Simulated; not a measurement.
# Band structure of SnO₂

Cassiterite (SnO₂), tetragonal, space group P4₂/mnm (No. 136); a = 4.738 Å and c = 3.187 Å. The bands below were calculated with the PBE functional (a plane-wave cutoff of 420 eV and 6 × 6 × 8 k-points). Dots are the computed points. Zero is the top of the valence band.

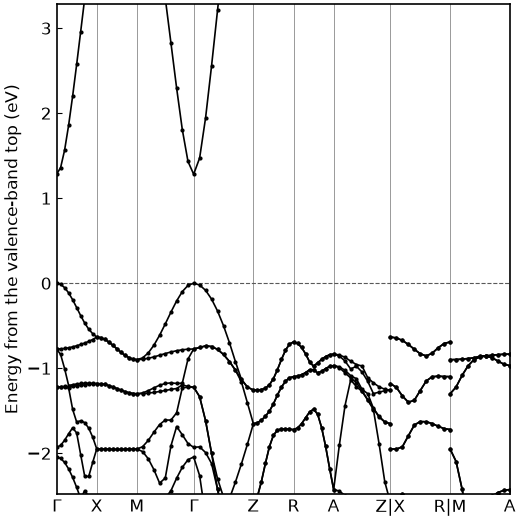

**Where on the path does the valence band peak?** At Γ.

**Where does the lowest empty state lie?** At Γ.

**Is the gap on this path direct, and how large is it?** Direct, 1.28 eV.

Gaps from PBE tend to fall short of measured ones, often by a third or more. The run leaves out spin–orbit coupling, which for Sn splits and shifts bands noticeably.

Measured cost: 5.7 s on 1 × NVIDIA H100 80GB HBM3 (shared by up to 3 runs) with 3 threads of AMD EPYC 7R13 (Zen 3), shared host (SCF and bands, PBE, SnO2, 6 atoms, k-mesh 6×6×8, cutoff 420 eV).
